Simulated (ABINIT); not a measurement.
## GaAs (F-43m): one start, several treatments of the self-energy

How much does the gap of GaAs (F-43m) depend on the approximation to the self-energy?

Program: ABINIT 10.8.3. Level of theory: PBE and many-body steps on it, plane waves. Results are calculated unless marked as measured.

**Experimental background.**

- Gap 1.51 eV: band-edge emission energy from PL (direct gap at Gamma); photoluminescence, 633 nm excitation; 77 K; bulk crystal (MBE GaAs matrix around a thin InAs wetting layer on semi-insulating GaAs (100)) (“Photoluminescence of InAs/GaAs quantum dots under direct two-photon excitation”, 2020, pmc:7331710).

- Gap 1.412 ± 0.01 eV: direct gap E0 at Gamma from ellipsometry; variable-angle spectroscopic ellipsometry, parametric critical-point fit; 300 K; bulk crystal (semi-insulating GaAs(001) reference substrate with native oxide) (“Evidence of valence band perturbations in GaAsN/GaAs(001): A combined variable-angle spectroscopic ellipsometry and modulated photoreflectance investigation”, 2008, arxiv:0805.2212).

- Gap 1.42 eV: fundamental direct gap E0 at Gamma, seen as sharp points in Psi and Delta; spectroscopic ellipsometry; 300 K; bulk crystal (semi-insulating GaAs (100) substrate) (“Ellipsometric study of the Electronic Structure of GaMnAs and LT-GaAs”, 2004, arxiv:cond-mat/0404304).

- Gap 1.418 ± 0.005 eV: direct gap E0 at Gamma from PR; modulated photoreflectance, low-field lineshape fit; 300 K; bulk crystal (semi-insulating GaAs(001) reference substrate) (“Evidence of valence band perturbations in GaAsN/GaAs(001): A combined variable-angle spectroscopic ellipsometry and modulated photoreflectance investigation”, 2008, arxiv:0805.2212).

### 1. Set-up

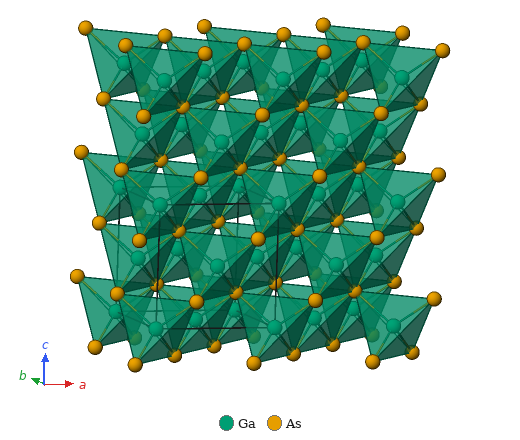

Start, viewed slightly off an axis; gallium teal, arsenic orange. 2×1×2 cells are drawn. This picture shows the conventional cell, with its axes. Some periodic images of atoms are drawn too.

The cell and positions come from the Crystallography Open Database and are kept as given unless a step says otherwise.

### 2. Empty states on the mesh, 4×4×4 mesh, 156 bands

This step: ABINIT 10.8.3; DFT, PBE, plane waves, norm-conserving pseudopotentials.

The sums over transitions need many empty states on a uniform mesh; this step solves for them.

run.abi

```
acell 3*1.0 Angstrom
rprim 
  0.000000000000 2.826850000000 2.826850000000
  2.826850000000 0.000000000000 2.826850000000
  2.826850000000 2.826850000000 -0.000000000000
ntypat 2
znucl 31 33
natom 2
typat 1 2
xred 
  0.000000000000 0.000000000000 0.000000000000
  0.250000000000 0.250000000000 0.250000000000
pp_dirpath "pseudos"
pseudos "Ga.upf, As.upf"
ecut 38
ngkpt 4 4 4
nshiftk 1
shiftk 0 0 0
kptopt 1
chksymbreak 0
irdden 1
istwfk *1
nband 156
prtvol 0
optdriver 6
gwr_task "HDIAGO"
paral_kgb 0
occopt 1
indata_prefix "in"
outdata_prefix "out"
tmpdata_prefix "tmp"
```

On the command line:

```
> OMP_NUM_THREADS=1 mpirun -n 4 abinit run.abi > log
```

What it wrote:

```text
.Version 10.8.3 of ABINIT. v10.8.2 released Aug 2026.

 Symmetries : space group F-4 3 m (#216); Bravais cF (face-center cubic)
[... echo of the input left out ...]
== DATASET  1 ==================================================================
-   mpi_nproc: 4, omp_nthreads: 1 (-1 if OMP is not activated)

--- !DatasetInfo
iteration_state: {dtset: 1, }
dimensions: {natom: 2, nkpt: 8, mband: 156, nsppol: 1, nspinor: 1, nspden: 1, mpw: 3479, }
cutoff_energies: {ecut:  38.0, pawecutdg:  -1.0, }
[...]
Direct band gap semiconductor
 Fundamental gap:     0.514 (eV)
   VBM:     4.024 (eV) at k: [ 0.0000E+00,  0.0000E+00,  0.0000E+00]
   CBM:     4.538 (eV) at k: [ 0.0000E+00,  0.0000E+00,  0.0000E+00]
 Direct gap:         0.514 (eV) at k: [ 0.0000E+00,  0.0000E+00,  0.0000E+00]

== END DATASET(S) ==============================================================
================================================================================

 -outvars: echo values of variables after computation  --------
           etotal      0.0000000000E+00
            nband         156
             nkpt           8
          spgroup         216
 [... the other variables as echoed above ...]

 Calculation completed.
```

The job ended after 46 s (4 MPI ranks of Intel Xeon Platinum 8559C (Emerald Rapids), shared host; peak memory 2.8 GiB; 3.1 min of CPU time).

Numbers from this step:

```yaml
gap: 0.5137 eV
k_of_the_valence_top: 0, 0, 0
k_of_the_conduction_bottom: 0, 0, 0
least_direct_gap: 0.5137 eV
k_points_computed: 8
lowest_point_of_the_top_converged_band_above_the_valence_top: 108.6763 eV
```

On this mesh the gap is 0.514 eV.

The density comes from a self-consistent run that is not shown.

### 3. Screening, 4×4×4 mesh, 148 bands, screening to 190.5 eV

The RPA dielectric matrix is built and inverted for each q.

This step: RPA screening on PBE, plane waves, norm-conserving pseudopotentials.

run.abi, as its differences from that of step 2:

```diff
@@ -20,10 +20,11 @@
 chksymbreak 0
-irdden 1
 istwfk *1
-nband 156
-prtvol 0
-optdriver 6
-gwr_task "HDIAGO"
-paral_kgb 0
 occopt 1
+irdwfk 1
+optdriver 3
+nband 148
+ecuteps 7
+inclvkb 2
+awtr 1
+symchi 1
 indata_prefix "in"
```

What it wrote:

```text
.Version 10.8.3 of ABINIT. v10.8.2 released Aug 2026.

 Symmetries : space group F-4 3 m (#216); Bravais cF (face-center cubic)
[... echo of the input left out ...]
== DATASET  1 ==================================================================
-   mpi_nproc: 4, omp_nthreads: 1 (-1 if OMP is not activated)

--- !DatasetInfo
iteration_state: {dtset: 1, }
dimensions: {natom: 2, nkpt: 8, mband: 148, nsppol: 1, nspinor: 1, nspden: 1, mpw: 3479, }
cutoff_energies: {ecut:  38.0, pawecutdg:  -1.0, }
electrons: {nelect:   2.80000000E+01, charge:   0.00000000E+00, occopt:   1.00000000E+00, tsmear:   1.00000000E-02, }

 SCREENING: Calculation of the susceptibility and dielectric matrices

 Based on a program developped by R.W. Godby, V. Olevano, G. Onida, and L. Reining.
 Incorporated in ABINIT by V. Olevano, G.-M. Rignanese, and M. Torrent.
.Using double precision arithmetic ; gwpc =  8

[... cell and pseudopotentials left out ...]
--------------------------------------------------------------------------------

 ==== K-mesh for the wavefunctions ====
 Number of points in the irreducible wedge :     8
[... list of points left out ...]
 Together with 24 symmetry operations and time-reversal symmetry
 yields    64 points in the full Brillouin Zone.

 ==== Q-mesh for the screening function ====
 Number of points in the irreducible wedge :     8
[... list of points left out ...]
 Together with 24 symmetry operations and time-reversal symmetry
 yields    64 points in the full Brillouin Zone.

 setmesh: FFT mesh size selected  =    30x   30x   30
          total number of points  =        27000

 vcoul_init : cutoff-mode = AUXILIARY_FUNCTION
 q-points for optical limit:   1
     1)      0.000010    0.000020    0.000030

- screening: taking advantage of time-reversal symmetry
- Maximum band index for partially occupied states nbvw = 14
- Remaining bands to be divided among processors   nbcw = 134
- Number of bands treated by each node ~33

 Number of electrons calculated from density =   28.0000; Expected =   28.0000
 average of density, n =  0.091838
 r_s =    1.3750
 omega_plasma =   29.2326 [eV]

 calculating chi0 at frequencies [eV] :
  1    0.000000E+00    0.000000E+00
  2    0.000000E+00    2.923258E+01

--------------------------------------------------------------------------------
  q-point number  1        q = ( 0.000000, 0.000000, 0.000000) [r.l.u.]
--------------------------------------------------------------------------------
[... chi0 elements left out ...]
 For q-point:  0.000010 0.000020 0.000030
  dielectric constant = 139.2342
  dielectric constant without local fields = 147.8489

  Average fulfillment of the sum rule on Im[epsilon] for q-point    1 :     71.34  [%]
[... wings left out ...]
  q-point number  2        q = ( 0.250000, 0.000000, 0.000000) [r.l.u.]
--------------------------------------------------------------------------------
[... chi0 elements left out ...]
  Average fulfillment of the sum rule on Im[epsilon] for q-point    2 :     87.92  [%]

 [... 6 further q-points ...]
```

Run time: 47 s. Hardware: 4 MPI ranks; peak memory 1.1 GiB; 3.1 min of CPU time.

Numbers from this step:

| Quantity | Value |
| --- | --- |
| ε∞ with local fields, on this mesh, along the program's q direction | 139.2 |
| the same without local fields | 147.8 |
| plasma frequency | 29.23 eV |
| plane waves in the screening matrix | 283 |

Local fields lower ε∞ by 6 %. The value itself is an artefact of the mesh, where one narrow direct gap carries too much weight.

### 4. G0W0, Godby-Needs plasmon pole

The self-energy is evaluated for the states that the input lists, and the levels follow from it, in one-shot runs by the linearised quasiparticle equation.

This step: G0W0 on PBE, plane waves, norm-conserving pseudopotentials.

run.abi, as its differences from that of step 3:

```diff
@@ -23,8 +23,15 @@
 irdwfk 1
-optdriver 3
+optdriver 4
 nband 148
+gwcalctyp 0
+ecutsigx 38
+symsigma 1
+nkptgw 1
+kptgw 
+  0.0000000000 0.0000000000 0.0000000000
+bdgw 
+  12 18
 ecuteps 7
-inclvkb 2
-awtr 1
-symchi 1
+irdscr 1
+ppmodel 1
 indata_prefix "in"
```

What it wrote:

```text
.Version 10.8.3 of ABINIT. v10.8.2 released Aug 2026.

 Symmetries : space group F-4 3 m (#216); Bravais cF (face-center cubic)
[... echo of the input left out ...]
== DATASET  1 ==================================================================
-   mpi_nproc: 4, omp_nthreads: 1 (-1 if OMP is not activated)

--- !DatasetInfo
iteration_state: {dtset: 1, }
dimensions: {natom: 2, nkpt: 8, mband: 148, nsppol: 1, nspinor: 1, nspden: 1, mpw: 3479, }
cutoff_energies: {ecut:  38.0, pawecutdg:  -1.0, }
electrons: {nelect:   2.80000000E+01, charge:   0.00000000E+00, occopt:   1.00000000E+00, tsmear:   1.00000000E-02, }

 SIGMA: Calculation of the GW corrections

 Based on a program developped by R.W. Godby, V. Olevano, G. Onida, and L. Reining.
 Incorporated in ABINIT by V. Olevano, G.-M. Rignanese, and M. Torrent.
.Using double precision arithmetic ; gwpc =  8

[... cell and pseudopotentials left out ...]
--------------------------------------------------------------------------------

 ==== K-mesh for the wavefunctions ====
 Number of points in the irreducible wedge :     8
[... list of points left out ...]
 Together with 24 symmetry operations and time-reversal symmetry
 yields    64 points in the full Brillouin Zone.

 ==== Q-mesh for screening function ====
 Number of points in the irreducible wedge :     8
[... list of points left out ...]
 Together with 24 symmetry operations and time-reversal symmetry
 yields    64 points in the full Brillouin Zone.

 vcoul_init : cutoff-mode = AUXILIARY_FUNCTION
 q-points for optical limit:   1
     1)      0.000010    0.000020    0.000030
 setmesh: FFT mesh size selected  =    45x   45x   45
          total number of points  =        91125

 Number of electrons calculated from density =   28.0000; Expected =   28.0000
 average of density, n =  0.091838
 r_s =    1.3750
 omega_plasma =   29.2326 [eV]

 === KS Band Gaps ===
  >>>> For spin  1
   Minimum direct gap =   0.5137 [eV], located at k-point      :   0.0000  0.0000  0.0000
   Fundamental gap    =   0.5137 [eV], Top of valence bands at :   0.0000  0.0000  0.0000
                                       Bottom of conduction at :   0.0000  0.0000  0.0000
 SIGMA fundamental parameters:
 PLASMON POLE MODEL  1
 number of plane-waves for SigmaX                 3479
 number of plane-waves for SigmaC and W            283
 number of plane-waves for wavefunctions          3479
 number of bands                                   148
 number of independent spin polarizations            1
 number of spinorial components                      1
 number of k-points in IBZ                           8
 number of q-points in IBZ                           8
 number of symmetry operations                      24
 number of k-points in BZ                           64
 number of q-points in BZ                           64
 number of frequencies for dSigma/dE                 9
 frequency step for dSigma/dE [eV]                0.25
 number of omega for Sigma on real axis              0
 max omega for Sigma on real axis  [eV]           0.00
 zcut for avoiding poles [eV]                     0.10

 EPSILON^-1 parameters (SCR file):
 dimension of the eps^-1 matrix on file            283
 dimension of the eps^-1 matrix used               283
 number of plane-waves for wavefunctions          3479
 number of bands                                   148
 number of q-points in IBZ                           8
 number of frequencies                               2
 number of real frequencies                          1
 number of imag frequencies                          1

 matrix elements of self-energy operator (all in [eV])

 Perturbative Calculation

--- !SelfEnergy_ee
iteration_state: {dtset: 1, }
kpoint     : [   0.000,    0.000,    0.000, ]
spin       : 1
KS_gap     :    0.514
QP_gap     :    1.096
Delta_QP_KS:    0.582
data: !SigmaeeData |
     Band     E0 <VxcDFT>   SigX SigC(E0)      Z dSigC/dE  Sig(E)    E-E0       E
       12   4.024 -13.358 -15.769   1.311   0.796  -0.257 -14.233  -0.875   3.149
       13   4.024 -13.358 -15.769   1.311   0.796  -0.257 -14.233  -0.875   3.149
       14   4.024 -13.358 -15.769   1.311   0.796  -0.257 -14.233  -0.875   3.149
       15   4.538 -13.901 -10.298  -3.971   0.796  -0.256 -14.194  -0.293   4.245
       16   7.763 -10.841  -6.854  -4.219   0.798  -0.253 -11.026  -0.185   7.577
       17   7.763 -10.841  -6.854  -4.219   0.798  -0.253 -11.026  -0.185   7.577
       18   7.763 -10.841  -6.854  -4.219   0.798  -0.253 -11.026  -0.185   7.577

== END DATASET(S) ==============================================================
================================================================================

 -outvars: echo values of variables after computation  --------
           etotal      0.0000000000E+00
            nband         148
             nkpt           8
          spgroup         216
 [... the other variables as echoed above ...]

 Calculation completed.
```

Run time: 11 s. Hardware: 4 MPI ranks; peak memory 1 GiB; 42 s of CPU time.

Numbers from this step:

```
G0W0 gap on the points computed              : 1.096 eV
starting gap on the mesh                     : 0.5137 eV
k of the valence top                         : 0, 0, 0
k of the conduction bottom                   : 0, 0, 0
Z at the valence top                         : 0.796
Z at the conduction bottom                   : 0.796
least direct G0W0 gap on the computed points : 1.096 eV
```

The gap on the mesh goes from 0.51 eV to 1.10 eV, a correction of +0.58 eV.

### 5. G0W0, Hybertsen-Louie plasmon pole

run.abi, as its differences from that of step 4:

```diff
@@ -35,3 +35,3 @@
 irdscr 1
-ppmodel 1
+ppmodel 2
 indata_prefix "in"
```

What it wrote:

```text
.Version 10.8.3 of ABINIT. v10.8.2 released Aug 2026.

 Symmetries : space group F-4 3 m (#216); Bravais cF (face-center cubic)
[... echo of the input left out ...]
== DATASET  1 ==================================================================
-   mpi_nproc: 4, omp_nthreads: 1 (-1 if OMP is not activated)

--- !DatasetInfo
iteration_state: {dtset: 1, }
dimensions: {natom: 2, nkpt: 8, mband: 148, nsppol: 1, nspinor: 1, nspden: 1, mpw: 3479, }
cutoff_energies: {ecut:  38.0, pawecutdg:  -1.0, }
electrons: {nelect:   2.80000000E+01, charge:   0.00000000E+00, occopt:   1.00000000E+00, tsmear:   1.00000000E-02, }

 SIGMA: Calculation of the GW corrections

 Based on a program developped by R.W. Godby, V. Olevano, G. Onida, and L. Reining.
 Incorporated in ABINIT by V. Olevano, G.-M. Rignanese, and M. Torrent.
.Using double precision arithmetic ; gwpc =  8

[... cell and pseudopotentials left out ...]
--------------------------------------------------------------------------------

 ==== K-mesh for the wavefunctions ====
 Number of points in the irreducible wedge :     8
[... list of points left out ...]
 Together with 24 symmetry operations and time-reversal symmetry
 yields    64 points in the full Brillouin Zone.

 ==== Q-mesh for screening function ====
 Number of points in the irreducible wedge :     8
[... list of points left out ...]
 Together with 24 symmetry operations and time-reversal symmetry
 yields    64 points in the full Brillouin Zone.

 vcoul_init : cutoff-mode = AUXILIARY_FUNCTION
 q-points for optical limit:   1
     1)      0.000010    0.000020    0.000030
 setmesh: FFT mesh size selected  =    45x   45x   45
          total number of points  =        91125

 Number of electrons calculated from density =   28.0000; Expected =   28.0000
[...]
number of q-points in BZ                           64
 number of frequencies for dSigma/dE                 9
 frequency step for dSigma/dE [eV]                0.25
 number of omega for Sigma on real axis              0
 max omega for Sigma on real axis  [eV]           0.00
 zcut for avoiding poles [eV]                     0.10

 EPSILON^-1 parameters (SCR file):
 dimension of the eps^-1 matrix on file            283
 dimension of the eps^-1 matrix used               283
 number of plane-waves for wavefunctions          3479
 number of bands                                   148
 number of q-points in IBZ                           8
 number of frequencies                               2
 number of real frequencies                          1
 number of imag frequencies                          1

 matrix elements of self-energy operator (all in [eV])

 Perturbative Calculation

--- !SelfEnergy_ee
iteration_state: {dtset: 1, }
kpoint     : [   0.000,    0.000,    0.000, ]
spin       : 1
KS_gap     :    0.514
QP_gap     :    0.958
Delta_QP_KS:    0.445
data: !SigmaeeData |
     Band     E0 <VxcDFT>   SigX SigC(E0)      Z dSigC/dE  Sig(E)    E-E0       E
       12   4.024 -13.358 -15.769   0.910   0.852  -0.174 -14.636  -1.278   2.746
       13   4.024 -13.358 -15.769   0.910   0.852  -0.174 -14.636  -1.278   2.746
       14   4.024 -13.358 -15.769   0.910   0.852  -0.174 -14.636  -1.278   2.746
       15   4.538 -13.901 -10.298  -4.581   0.851  -0.175 -14.733  -0.833   3.705
       16   7.763 -10.841  -6.854  -4.603   0.855  -0.169 -11.368  -0.527   7.235
       17   7.763 -10.841  -6.854  -4.603   0.855  -0.169 -11.368  -0.527   7.235
       18   7.763 -10.841  -6.854  -4.603   0.855  -0.169 -11.368  -0.527   7.235

== END DATASET(S) ==============================================================
================================================================================

 -outvars: echo values of variables after computation  --------
           etotal      0.0000000000E+00
            nband         148
             nkpt           8
          spgroup         216
 [... the other variables as echoed above ...]

 Calculation completed.
```

Elapsed: 10 s, on 4 MPI ranks; peak memory 0.98 GiB.

Numbers from this step:

- G0W0 gap on the points computed: 0.9590 eV
- starting gap on the mesh: 0.5137 eV
- k of the valence top: 0, 0, 0
- k of the conduction bottom: 0, 0, 0
- Z at the valence top: 0.852
- Z at the conduction bottom: 0.851
- least direct G0W0 gap on the computed points: 0.9590 eV

Against G0W0 in ABINIT (4×4×4 mesh, 148 bands, screening to 190.5 eV, Godby-Needs plasmon pole), the gap moves by −0.137 eV.

### 6. G0W0, von der Linden-Horsch plasmon pole

run.abi, as its differences from that of step 5:

```diff
@@ -35,3 +35,3 @@
 irdscr 1
-ppmodel 2
+ppmodel 3
 indata_prefix "in"
```

What it wrote:

```text
.Version 10.8.3 of ABINIT. v10.8.2 released Aug 2026.

 Symmetries : space group F-4 3 m (#216); Bravais cF (face-center cubic)
[... echo of the input left out ...]
== DATASET  1 ==================================================================
-   mpi_nproc: 4, omp_nthreads: 1 (-1 if OMP is not activated)

--- !DatasetInfo
iteration_state: {dtset: 1, }
dimensions: {natom: 2, nkpt: 8, mband: 148, nsppol: 1, nspinor: 1, nspden: 1, mpw: 3479, }
cutoff_energies: {ecut:  38.0, pawecutdg:  -1.0, }
[...]
16   7.763 -10.841  -6.854  -4.747   0.866  -0.154 -11.500  -0.659   7.104
       17   7.763 -10.841  -6.854  -4.747   0.866  -0.154 -11.500  -0.659   7.104
       18   7.763 -10.841  -6.854  -4.747   0.866  -0.154 -11.500  -0.659   7.104

== END DATASET(S) ==============================================================
================================================================================

 -outvars: echo values of variables after computation  --------
           etotal      0.0000000000E+00
            nband         148
             nkpt           8
          spgroup         216
 [... the other variables as echoed above ...]

 Calculation completed.
```

It took 6.7 s on 4 MPI ranks; peak memory 0.91 GiB; 26 s of CPU time.

This step gave:

```yaml
g0w0_gap_on_the_points_computed: 1.045 eV
starting_gap_on_the_mesh: 0.5137 eV
k_of_the_valence_top: 0, 0, 0
k_of_the_conduction_bottom: 0, 0, 0
least_direct_g0w0_gap_on_the_computed_points: 1.045 eV
```

Against G0W0 in ABINIT (4×4×4 mesh, 148 bands, screening to 190.5 eV, Godby-Needs plasmon pole), the gap moves by −0.051 eV.

(Part 1 of 2 ends here.)

[Paths, hosts, dates, memory and timing lines, banners, echoed tables and standing remarks are left out of the program output.]

[Logs are printed without paths, hosts, clocks, repeated set-up lines and the standing remarks that a program may print on its own settings, such as how far it seeks lower states.]

[Runs of the session that timed out or met a known fault of the program may be left out.]

[Hosts, paths, dates, database ids (printed as entryN), source tags and the programs' standing remarks are cut or masked in the printed files.]

[G0W0 gaps are taken among the corrected bands and points alone; a level outside them can change the order at an edge.]

[Where the unnamed code stands beside ABINIT at settings called matched, ABINIT's density can come from a denser mesh and the files from another edition; pairs whose starting gaps differed by over 0.03 eV were left out, so agreement reads better than it is.]
